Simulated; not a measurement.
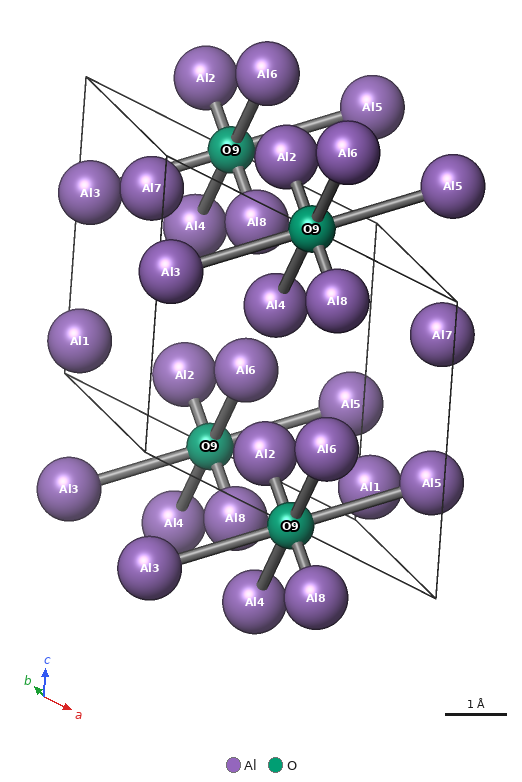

Figure 1. The structure as given in the input (ball-and-stick view of the cell of the calculation, seen slightly off an axis; atoms are numbered from 1 in the order of the input).

# Single-point calculation, with input and output: Al8O

Al8O (defect cell, 9 atoms in the cell), computed with DFT PBEsol+D3(BJ), scalar-relativistic, plane waves, PAW, PAW set soft_1, no spin polarisation.

The structure derives from a Materials Project entry. Figures and captions count atoms from 1; the log counts them from 0 in places.

### Input
```yaml
crystal:
  lattice:
    - [1.3949560582, -2.4161347672, -4.6470928961]
    - [1.3949560582, -2.4161347672, 4.6470928961]
    - [-5.579824233, 1.0e-10, 0.0]
  atoms:
    - { symbol: Al, position: [0.9583333333, 0.7083333333, 0.1666666667] }
    - { symbol: Al, position: [0.4583333333, 0.2083333333, 0.1666666667] }
    - { symbol: Al, position: [0.9583333333, 0.7083333333, 0.6666666667] }
    - { symbol: Al, position: [0.4583333333, 0.2083333333, 0.6666666667] }
    - { symbol: Al, position: [0.0416666667, 0.2916666667, 0.3333333333] }
    - { symbol: Al, position: [0.5416666667, 0.7916666667, 0.3333333333] }
    - { symbol: Al, position: [0.0416666667, 0.2916666667, 0.8333333333] }
    - { symbol: Al, position: [0.5416666667, 0.7916666667, 0.8333333333] }
    - { symbol: O, position: [0.5000321663, 3.21663e-05, 6.43325e-05] }
basis:
  ecutwfc: 420
kpoints:
  mp_grid: { grid: [8, 8, 8] }
hamiltonian:
  xc: pbesol
  pseudopotentials: { kind: paw, paw: { folder: soft_1 } }
  dispersion: d3bj
scf:
  occupations: { method: gaussian, width: 0.15 }
output:
  forces: true
  stress: true
  eigenvalues: true
  write_density: true
  write_potential: true
  elf: true
  volumetric_format: npy
```

Machine: 4 threads of Intel Xeon (Sapphire Rapids), 32 GiB of memory available, shared host.

Launched with:
```bash
dft run input.yaml --threads 4 --pin off --max-ram 8192MiB --backend cpu --events-out ev --progress --plain --runs-dir out
```

### What the program printed
```
Warning: [file] the record states the generating functional pbe (its physics header spells it `PBE`), which answers neither for hamiltonian.xc's functional nor for the pbesol family's — results may be inconsistent (PPs are generated against a specific XC)
Warning: [file] the record states the generating functional pbe (its physics header spells it `PBE`), which answers neither for hamiltonian.xc's functional nor for the pbesol family's — results may be inconsistent (PPs are generated against a specific XC)
Engine: dft, x86_64-unknown-linux-gnu
Pseudopotentials: kind: paw
Pseudopotential: Al, paw, valence charge 3, recommended cutoff 420 eV (normal), [file]
Pseudopotential: O, paw, valence charge 6, recommended cutoff 420 eV (normal), [file]
Functional definition: PBEsol
  exchange = pbesol_x
  correlation = pbesol_c
Crystal: 9 atoms, lattice volume = 125.301 Å³
Basis set: ecut = 420 eV, 2455 PW (Γ), exchange–correlation on 80×80×80 points (8 copies of the dense FFT grid, shifted against one another)
Bands: 24, of which v1, the nominal top of the filled ones, is band 15 counted from 1 (14 counted from 0)
Symmetry: 2 space group operations
Space group: Cm (ITA 8), of the structure as read, at distance tolerance 5.0e-5 Å
k-points: 150 of 512 (time reversal used)
Non-local potential: Al, projectors of the file, l = 0: 2, l = 1: 2, l = 2: 1
Non-local potential: O, projectors of the file, l = 0: 2, l = 1: 2, l = 2: 1
PAW form: soft (Blöchl's): semilocal exchange-correlation on the pseudo side does not see the compensation charge
PAW frozen core: Al, regenerated for the run's functional, and the local potential with it (the file was generated under x = pbe(κ = 0.804, μ = 0.2195149727645171), c = pbe(β = 0.06672455060314922))
PAW frozen core: O, regenerated for the run's functional, and the local potential with it (the file was generated under x = pbe(κ = 0.804, μ = 0.2195149727645171), c = pbe(β = 0.06672455060314922))
PAW one-centre angular grid: Al, 110 points (default); XC on 64 Gauss nodes
PAW one-centre angular grid: O, 110 points (default); XC on 64 Gauss nodes
Initial density: superposition of atomic densities (chi_scale 0.1, normalization cell, long waves kept (reshape's long-wave potential 0.19 eV rms))
Initial wavefunctions: pseudopotential atomic-orbital guess
Functional: x = pbesol(κ = 0.804, μ = 0.12345679012345678), c = pbesol(β = 0.046)
SCF iter   1: F=—  HF=-4756.084112 eV  |F-HF|=—  |Δ(HF+E_count)|=         —  Δρ=4.54e-2  dr2=4.99e0  ethr=3.10e-3  ⟨swp⟩=7.4  Hψ=21113  notcnv=0
preconditioner: auto → Kerker (q_TF=auto, 2.150 Å⁻¹)  [metal: Δε(μ)=0.004 eV  Ē_g=7.722 eV  σ=0.150 eV  W_gap=0.02  n_scr=16 (ndim 8)  ℏωp=17.6 eV  f_vac=0.000  D(μ)=3.37/eV (n_scr^D=16)]
SCF iter   2: F=—  HF=-4755.011038 eV  |F-HF|=—  |Δ(HF+E_count)|=    1.07e0  Δρ=2.82e-2  dr2=1.84e0  ethr=3.10e-3  ⟨swp⟩=2.9  Hψ=6948  notcnv=0  defer=355
SCF iter   3: F=—  HF=-4754.356567 eV  |F-HF|=—  |Δ(HF+E_count)|=   6.54e-1  Δρ=1.44e-2  dr2=2.56e-1  ethr=3.10e-3  ⟨swp⟩=2.1  Hψ=6740  notcnv=0  defer=349
SCF iter   4: F=—  HF=-4754.299204 eV  |F-HF|=—  |Δ(HF+E_count)|=   5.74e-2  Δρ=3.09e-3  dr2=1.02e-2  ethr=8.55e-4  ⟨swp⟩=2.2  Hψ=6944  notcnv=0  defer=348
SCF iter   5: F=—  HF=-4754.295731 eV  |F-HF|=—  |Δ(HF+E_count)|=   3.47e-3  Δρ=6.71e-4  dr2=3.73e-4  ethr=3.39e-5  ⟨swp⟩=2.2  Hψ=6237  notcnv=0  defer=348
SCF iter   6: F=—  HF=-4754.295617 eV  |F-HF|=—  |Δ(HF+E_count)|=   1.14e-4  Δρ=6.72e-5  dr2=6.74e-6  ethr=1.24e-6  ⟨swp⟩=2.7  Hψ=5102  notcnv=0  defer=348
SCF iter   7: F=—  HF=-4754.295604 eV  |F-HF|=—  |Δ(HF+E_count)|=   1.33e-5  Δρ=8.71e-6  dr2=1.16e-7  ethr=2.25e-8  ⟨swp⟩=2.4  Hψ=5295  notcnv=0  defer=348
SCF iter   8: F=-4754.295604 eV  HF=-4754.295604 eV  |F-HF|=7.27e-10  |Δ(HF+E_count)|=   3.05e-8  Δρ=1.13e-6  dr2=1.49e-9  ethr=3.33e-10  ⟨swp⟩=14.6  Hψ=25388  notcnv=0
SCF 1 converged in 8 iterations: F = -4754.295604 eV  dr2 = 1.49e-9
  greatest PAW one-centre occupation: 0.909 electrons in one spin orbital (limit 2), on the O atom at site 8 (counted from 0), in its partial waves of l = 0
SCF converged after 8 iterations
Free energy (F): -4754.295604 eV
Harris-Foulkes:  -4754.295604 eV  (|F-HF|=7.27e-10)
Internal energy: -4754.253985 eV  (E = F + TS)
E sigma→0 (E₀):  -4754.274795 eV
Entropy (-TS):   -0.041619 eV (-4.624 meV/atom)
Fermi energy:    9.117254 eV
--- Per-component energies (eV) ---
  E_band       = 80.561629
  E_kinetic    = 379.396137
  E_local      = -554.247956  (includes V_loc(G=0)·N_el)
  E_nonlocal   = 142.855211
  E_hartree    = 263.456233
  E_xc         = -378.535770
  E_vxc        = -336.119171  (∫ρ·V_xc dr)
  E_paw        = -3817.292708  (= ΣΔE_a)
  E_vpaw       = -78.235859  (= ΣTr[D̂ρ^β])
  E_aug_tail   = 0.000814  (compensation charges beyond the density's cutoff)
  E_ewald      = -787.215396
  E_disp       = -2.858950  (pairwise vdW)
  E_core_change = 0.188400  (= ΣΔE_core)
  E_smearing   = -0.041619  (= −TS)
  E_closure    = 0.000000  (closes the sum)
  Σ components = -4754.295604   (vs F -4754.295604, Δ=0.00e0)
--- Forces (eV/Å), atoms counted from 1 ---
  atom   1  Al    -0.11033594    -0.06370248     0.24361852
  atom   2  Al    -9.17721552    -5.29846785    15.23985827
  atom   3  Al     0.32046673     0.82455200     0.36004898
  atom   4  Al     0.87431635    -0.13474367     0.36004898
  atom   5  Al    -0.32037535    -0.82456212    -0.36007575
  atom   6  Al    -0.87427942     0.13482786    -0.36007575
  atom   7  Al     0.11054952     0.06382579    -0.24336464
  atom   8  Al     9.16361483     5.29061549   -15.20594403
  atom   9  O      0.01325877     0.00765495    -0.03411454
  max |Σ_I F_I| component: 3.38e-8 eV/Å
--- Stress (GPa, compression-positive) ---
       21.872927       7.335504     -22.669569
        7.335504      13.402617     -13.088282
      -22.669570     -13.088282      46.195555
  P = ⅓ Tr σ = 27.1570 GPa (271.570 kbar)
--- Band table (eV; the first three rows and the last of 150) ---
  k-point 0: bands = ["-13.6508", "-1.7468", "-0.7109", "-0.1740", "0.4181", "3.8867", "4.4169", "4.4280", "4.8292", "4.9491", "5.3622", "5.4772", "5.6808", "6.6178", "7.0703", "8.6636", "8.7523", "10.6495", "10.8212", "11.1830", "12.8044", "15.7490", "16.1372", "16.2906"]
  k-point 1: bands = ["-13.6498", "-1.7369", "-0.6894", "-0.1426", "0.3922", "3.0868", "4.3654", "4.6306", "4.6568", "5.3438", "5.3842", "5.7647", "6.2900", "6.5550", "6.9534", "8.8193", "9.0900", "9.7947", "10.4062", "12.1752", "13.5386", "14.6502", "14.8033", "14.9530"]
  k-point 2: bands = ["-13.6476", "-1.7085", "-0.6389", "-0.0559", "0.3321", "2.2263", "4.2067", "4.4044", "4.6105", "5.5513", "5.6294", "5.9718", "7.0619", "7.2668", "7.5562", "8.6821", "9.0367", "9.1749", "10.8329", "13.0748", "13.1615", "13.1694", "13.6363", "14.7236"]
  k-point 149: bands = ["-13.6382", "-1.1890", "-0.8923", "-0.0415", "0.8667", "1.6726", "2.1748", "2.9849", "4.0019", "4.0296", "7.5682", "8.3151", "8.3682", "8.8608", "9.3383", "10.1491", "10.1648", "10.5860", "12.2379", "12.7530", "12.8052", "13.3211", "13.7221", "13.8400"]
```

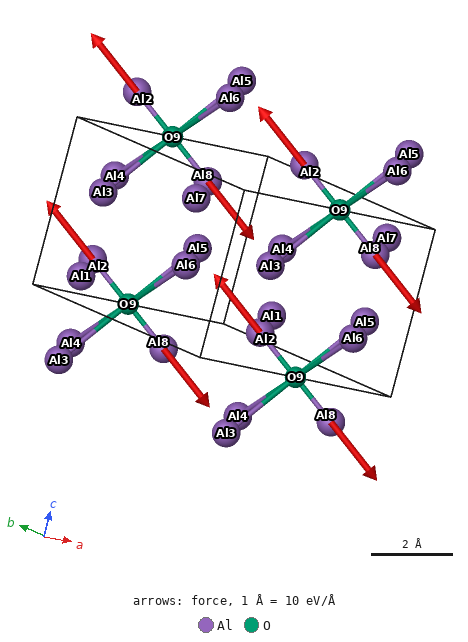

Figure 2. Forces on the atoms as red arrows (ball-and-stick view of the cell of the calculation, seen at an oblique angle; atoms are numbered from 1 in the order of the input); the smallest are left out. The largest act on Al2 (18.56 eV/Å); Al8 (18.53 eV/Å). The geometry is not a stationary point of this energy.

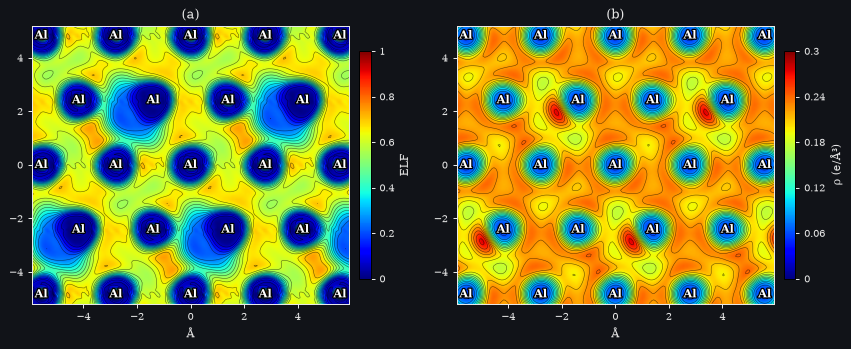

Figure 3. (a) ELF; (b) valence charge density (pseudo) on the (11̄0) plane of the calculation cell. The section cuts through Al sites. Away from the nuclei the density in this plane falls to 0.17 e/Å³ at its lowest. The fields are those of the smooth PAW valence density.

### Results in brief

```csv
quantity,value
outcome,converged
electrons treated,30
free energy,−4754.2956 eV
Fermi energy,9.117 eV
gap on the k-point mesh,none (metallic)
pressure,27.16 GPa
largest force (length of the vector),18.562 eV/Å
wall time,8.6 s (CPU time 33 s)
peak memory,0.71 GiB
```

### Notes

Warnings of the run: the PAW datasets were made with another functional.
